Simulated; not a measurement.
# H₇NOSi₂: a spread of methods and bases, part 2 of 2

Gaussian basis; the settings change from run to run. The steps go on from the part before.

### Step 7. r2SCANh/6-31G

in.yaml reads:

```yaml
crystal:
  periodic: [false, false, false]
  atoms:
    - {symbol: O, position_ang: [-1.209971, 2.153174, -0.375617]}
    - {symbol: Si, position_ang: [-0.478116, 0.818150, -0.999653]}
    - {symbol: N, position_ang: [-0.459450, -0.533040, 0.063470]}
    - {symbol: Si, position_ang: [0.882044, -1.264519, 0.869123]}
    - {symbol: H, position_ang: [-0.836891, 2.530539, 0.422404]}
    - {symbol: H, position_ang: [-1.284256, 0.527867, -2.206530]}
    - {symbol: H, position_ang: [0.946546, 1.084218, -1.324270]}
    - {symbol: H, position_ang: [-1.359124, -0.962033, 0.236700]}
    - {symbol: H, position_ang: [1.194408, -2.621128, 0.341795]}
    - {symbol: H, position_ang: [2.058124, -0.382291, 0.666840]}
    - {symbol: H, position_ang: [0.611989, -1.408037, 2.326236]}
basis:
  gaussian: {orbitals: 6-31G}
hamiltonian: {xc: {name: r2SCANh}}
```

Started as:

```console
$ dft run in.yaml --threads 4 --pin off --events-out ev --progress --plain --max-ram 10444MiB
```

The program printed:

```text
Functional definition: r2SCANh
  name "r2SCANh"
  cite "Bursch, Neugebauer, Ehlert & Grimme, J. Chem. Phys. 156, 134105 (2022) doi:10.1063/5.0086040"
  cite "Furness, Kaplan, Ning, Perdew & Sun, J. Phys. Chem. Lett. 11, 8208 (2020) doi:10.1021/acs.jpclett.0c02405"
  cite "Furness, Kaplan, Ning, Perdew & Sun, J. Phys. Chem. Lett. 11, 9248 (2020) doi:10.1021/acs.jpclett.0c03077"
  parent r2scan
  parameter a = 0.1
  parameter k0 = 0.174
  parameter k1 = 0.065
  parameter a1 = 4.9479
  exchange = (1 - a)*r2scan_x(k0 = k0, k1 = k1, a1 = a1) + a*exact_x
  correlation = r2scan_c
711 factors; integrals over basis functions are off by at most 2.6e-4 eV
mean field evaluation 1: about -19390.9984 eV, gradient 6.9e1 eV
mean field evaluation 2: about -19373.7355 eV, gradient 1.1e2 eV
mean field evaluation 4: about -19399.9364 eV, gradient 1.1e0 eV
mean field evaluation 8: about -19400.0056 eV, gradient 2.0e-1 eV
mean field evaluation 16: about -19400.0057 eV, gradient 7.0e-6 eV
mean field -19400.00567321 eV, -712.9370586943 hartree, gradient 7.0e-6 eV, S^2 0.000000; 0 other end points of the search recorded, 0 dependent functions left out
reference -19400.00568376 eV, -712.9370590822 hartree; 25, 25 occupied and 33, 33 virtual orbitals, 711 factors
Total energy: -19400.00568376 eV, -712.9370590822 hartree
```

It took 0.9 s on 4 threads of Intel Xeon Platinum 8488C, shared host.

### Step 8. BLYP/cc-pVDZ

Set apart from the defaults: unrestricted orbitals, finite nuclei, D3(BJ) dispersion, relativity set to none, high accuracy.

Changes to in.yaml since step 7:

```diff
@@ -15,3 +15,5 @@
 basis:
-  gaussian: {orbitals: 6-31G}
-hamiltonian: {xc: {name: r2SCANh}}
+  gaussian: {orbitals: cc-pVDZ, nuclear_model: gaussian}
+magnetization: {spin_polarized: true, initial_magnetization: 0}
+hamiltonian: {xc: {name: BLYP}, dispersion: d3bj, pseudopotentials: {relativity: none}}
+accuracy: high
```

The command is unchanged.

The program printed:

```text
Functional definition: BLYP
  name "BLYP"
  cite "Becke, Phys. Rev. A 38, 3098 (1988) doi:10.1103/PhysRevA.38.3098"
  cite "Lee, Yang & Parr, Phys. Rev. B 37, 785 (1988) doi:10.1103/PhysRevB.37.785"
  parameter beta = 0.0042
  parameter a = 0.04918
  parameter b = 0.132
  parameter c = 0.2533
  parameter d = 0.349
  exchange = b88_x(beta = beta)
  correlation = lyp_c(a = a, b = b, c = c, d = d)
2369 factors; integrals over basis functions are off by at most 3.6e-9 eV
mean field evaluation 1: about -19393.3302 eV, gradient 5.9e1 eV
mean field evaluation 2: about -19343.7413 eV, gradient 1.2e2 eV
mean field evaluation 4: about -19406.3597 eV, gradient 3.9e0 eV
mean field evaluation 8: about -19406.4372 eV, gradient 5.1e-1 eV
mean field evaluation 16: about -19406.4384 eV, gradient 2.8e-5 eV
mean field -19406.43840091 eV, -713.1734570771 hartree, gradient 4.7e-9 eV, S^2 0.000000; 0 other end points of the search recorded, 0 dependent functions left out
reference -19406.43846305 eV, -713.1734593607 hartree; 25, 25 occupied and 74, 74 virtual orbitals, 2369 factors
Total energy: -19406.93819230 eV, -713.1918240719 hartree
```

Run time: 2.8 s. Hardware: 4 threads of Intel Xeon Platinum 8488C, shared host.

⟨S²⟩ 0.000.

### Step 9. B97M-V/6-31G

Changes to in.yaml since step 8:

```diff
@@ -15,5 +15,4 @@
 basis:
-  gaussian: {orbitals: cc-pVDZ, nuclear_model: gaussian}
-magnetization: {spin_polarized: true, initial_magnetization: 0}
-hamiltonian: {xc: {name: BLYP}, dispersion: d3bj, pseudopotentials: {relativity: none}}
-accuracy: high
+  gaussian: {orbitals: 6-31G}
+hamiltonian: {xc: {name: B97M-V}}
+output: {forces: true}
```

Launched as before.

The program printed:

```text
Functional definition: B97M-V
  name "B97M-V"
  cite "Mardirossian & Head-Gordon, J. Chem. Phys. 142, 074111 (2015) doi:10.1063/1.4907719"
  cite "Becke, J. Chem. Phys. 107, 8554 (1997) doi:10.1063/1.475007"
  cite "Vydrov & Van Voorhis, J. Chem. Phys. 133, 244103 (2010) doi:10.1063/1.3521275"
  # Of w^i u^j: cxij and so on, Table III.
  parameter cx00 = 1.000
  parameter cx01 = 1.308
  parameter cx02 = 1.901
  parameter cx10 = 0.416
  parameter cx11 = 3.070
  parameter css00 = 1.000
  parameter css02 = -1.855
  parameter css10 = -5.668
  parameter css32 = -20.497
  parameter css42 = -20.364
  parameter cos00 = 1.000
  parameter cos01 = 1.573
  parameter cos03 = -6.298
  parameter cos10 = 2.535
  parameter cos32 = -6.427
  parameter b = 6.0
  parameter c = 0.01
  gx(w, u) = cx00 + cx01*u + cx02*u^2 + (cx10 + cx11*u)*w
  gss(w, u) = css00 + css02*u^2 + css10*w + (css32*w^3 + css42*w^4)*u^2
  gos(w, u) = cos00 + cos01*u + cos03*u^3 + cos10*w + cos32*w^3*u^2
  exchange = spin_sum(e_x_unif_s*gx(b97_w, b97_u_x))
  correlation = spin_sum(e_c_pw_mod_same_spin*gss(b97_w, b97_u_same))
      + integral(e_c_pw_mod_opposite_spin*gos(b97_w_opposite, b97_u_opposite)) + vv10(b, c)
711 factors; integrals over basis functions are off by at most 2.6e-4 eV
mean field evaluation 1: about -19389.3117 eV, gradient 7.1e1 eV
mean field evaluation 2: about -19362.8147 eV, gradient 1.3e2 eV
mean field evaluation 4: about -19399.0324 eV, gradient 2.5e0 eV
mean field evaluation 8: about -19399.0393 eV, gradient 4.0e-2 eV
mean field -19399.03930836 eV, -712.9015454412 hartree, gradient 2.7e-5 eV, S^2 0.000000; 0 other end points of the search recorded, 0 dependent functions left out
the calculation of the forces begins
reference -19399.03936648 eV, -712.9015475769 hartree; 25, 25 occupied and 33, 33 virtual orbitals, 711 factors
Total energy: -19399.03936648 eV, -712.9015475769 hartree
Atom 0 at    -1.209971     2.153174    -0.375617 Å, force    -0.971110     1.764388     0.811811 eV/Å
Atom 1 at    -0.478116     0.818150    -0.999653 Å, force     0.820732    -1.198854    -1.827682 eV/Å
Atom 2 at    -0.459450    -0.533040     0.063470 Å, force    -1.023763    -0.426480     0.166594 eV/Å
Atom 3 at     0.882044    -1.264519     0.869123 Å, force     0.796800    -0.454121     0.490248 eV/Å
Atom 4 at    -0.836891     2.530539     0.422404 Å, force    -0.122765     0.532071     0.424812 eV/Å
Atom 5 at    -1.284256     0.527867    -2.206530 Å, force    -0.138118    -0.022996    -0.183752 eV/Å
Atom 6 at     0.946546     1.084218    -1.324270 Å, force     0.336249    -0.002862    -0.052002 eV/Å
Atom 7 at    -1.359124    -0.962033     0.236700 Å, force    -0.004472    -0.008919    -0.019399 eV/Å
Atom 8 at     1.194408    -2.621128     0.341795 Å, force     0.107620    -0.282893    -0.085752 eV/Å
Atom 9 at     2.058124    -0.382291     0.666840 Å, force     0.209928     0.142545    -0.028795 eV/Å
Atom 10 at     0.611989    -1.408037     2.326236 Å, force    -0.011101    -0.041880     0.303919 eV/Å
Dipole moment:     0.113250    -0.158771     0.290702 e Å
```

Run time: 1.8 s. Hardware: 4 threads of Intel Xeon Platinum 8488C, shared host.

Largest force 2.335 eV/Å, dipole 1.68 D.

### Step 10. r2SCANh/def2-mTZVP

Options: multiplicity 3, coordinates scaled by 1.12, D4 dispersion.

in.yaml reads:

```yaml
crystal:
  periodic: [false, false, false]
  atoms:
    - {symbol: O, position_ang: [-1.355167, 2.411555, -0.420691]}
    - {symbol: Si, position_ang: [-0.535490, 0.916328, -1.119611]}
    - {symbol: N, position_ang: [-0.514584, -0.597005, 0.071086]}
    - {symbol: Si, position_ang: [0.987889, -1.416262, 0.973418]}
    - {symbol: H, position_ang: [-0.937318, 2.834204, 0.473093]}
    - {symbol: H, position_ang: [-1.438367, 0.591211, -2.471314]}
    - {symbol: H, position_ang: [1.060132, 1.214325, -1.483183]}
    - {symbol: H, position_ang: [-1.522219, -1.077477, 0.265104]}
    - {symbol: H, position_ang: [1.337737, -2.935664, 0.382811]}
    - {symbol: H, position_ang: [2.305099, -0.428166, 0.746861]}
    - {symbol: H, position_ang: [0.685427, -1.577002, 2.605384]}
basis:
  gaussian: {orbitals: def2-mTZVP}
magnetization: {spin_polarized: true, initial_magnetization: 2}
hamiltonian: {xc: {name: r2SCANh}, dispersion: d4}
```

Launched as before.

The program printed:

```text
Functional definition: r2SCANh
  name "r2SCANh"
  cite "Bursch, Neugebauer, Ehlert & Grimme, J. Chem. Phys. 156, 134105 (2022) doi:10.1063/5.0086040"
  cite "Furness, Kaplan, Ning, Perdew & Sun, J. Phys. Chem. Lett. 11, 8208 (2020) doi:10.1021/acs.jpclett.0c02405"
  cite "Furness, Kaplan, Ning, Perdew & Sun, J. Phys. Chem. Lett. 11, 9248 (2020) doi:10.1021/acs.jpclett.0c03077"
  parent r2scan
  parameter a = 0.1
  parameter k0 = 0.174
  parameter k1 = 0.065
  parameter a1 = 4.9479
  exchange = (1 - a)*r2scan_x(k0 = k0, k1 = k1, a1 = a1) + a*exact_x
  correlation = r2scan_c
984 factors; integrals over basis functions are off by at most 1.1e-3 eV
mean field evaluation 1: about -19386.9886 eV, gradient 5.3e1 eV
mean field evaluation 2: about -19261.4136 eV, gradient 1.4e2 eV
mean field evaluation 4: about -19382.6685 eV, gradient 5.2e1 eV
mean field evaluation 8: about -19398.9870 eV, gradient 1.2e0 eV
mean field evaluation 16: about -19399.0360 eV, gradient 3.0e-2 eV
mean field -19399.03602654 eV, -712.9014248365 hartree, gradient 8.6e-5 eV, S^2 2.007283; 1 other end points of the search recorded, 0 dependent functions left out
reference -19399.03604422 eV, -712.9014254863 hartree; 26, 24 occupied and 82, 84 virtual orbitals, 984 factors
Total energy: -19399.09874921 eV, -712.9037298519 hartree
```

It took 2.7 s on 4 threads of Intel Xeon Platinum 8488C, shared host.

⟨S²⟩ 2.007.

### Step 11. All runs side by side

| level | charge | multiplicity | geometry | functions | energy (eV) | time |
| --- | --- | --- | --- | --- | --- | --- |
| wB97M-V/6-31G* | 0 | 1 | relaxed, point charge | 82 | -19404.661 | 3.3 s |
| PBE0/6-31G* | 0 | 1 | relaxed | 82 | -19396.580 | 0.4 s |
| r2SCAN50/cc-pVDZ | 0 | 1 | relaxed, point charge | 99 | -19403.828 | 3.8 s |
| r2SCANh/def2-TZVPP | 0 | 1 | relaxed | 244 | -19407.568 | 13 s |
| rPW86-PBE/def2-TZVPD | 0 | 1 | relaxed | 226 | -19434.606 | 11 s |
| r2SCANh/6-31G | 0 | 1 | relaxed | 58 | -19400.006 | 0.9 s |
| BLYP/cc-pVDZ | 0 | 1 | relaxed | 99 | -19406.938 | 2.8 s |
| B97M-V/6-31G | 0 | 1 | relaxed | 58 | -19399.039 | 1.8 s |
| r2SCANh/def2-mTZVP | 0 | 3 | scaled | 108 | -19399.099 | 2.7 s |

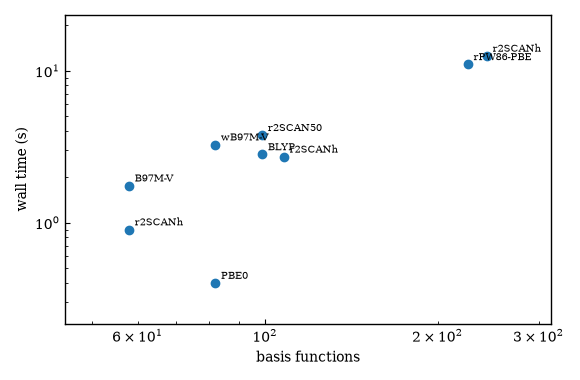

Wall time against the number of basis functions (shared host).

### Step 12. Summary of results

This closing draws on all 2 parts.

| quantity | value |
| --- | --- |
| runs | 9 |
| quickest | PBE0/6-31G*, 0.4 s |
| slowest | r2SCANh/def2-TZVPP, 13 s |
| spread of total energies, same state and geometry | 38.0 eV |
| dipole, same state and geometry | 1.22 to 1.68 D |

In words: Run time spans a factor of 31, from PBE0/6-31G* to r2SCANh/def2-TZVPP. The jobs differ in tasks and options as well as level. The totals spread over 38 eV; they can't be compared across methods or bases. At the PBE0-D4/def2-TZVP geometry and in the same state, the sound runs without point charges leave forces up to 2.33 eV/Å (B97M-V/6-31G).
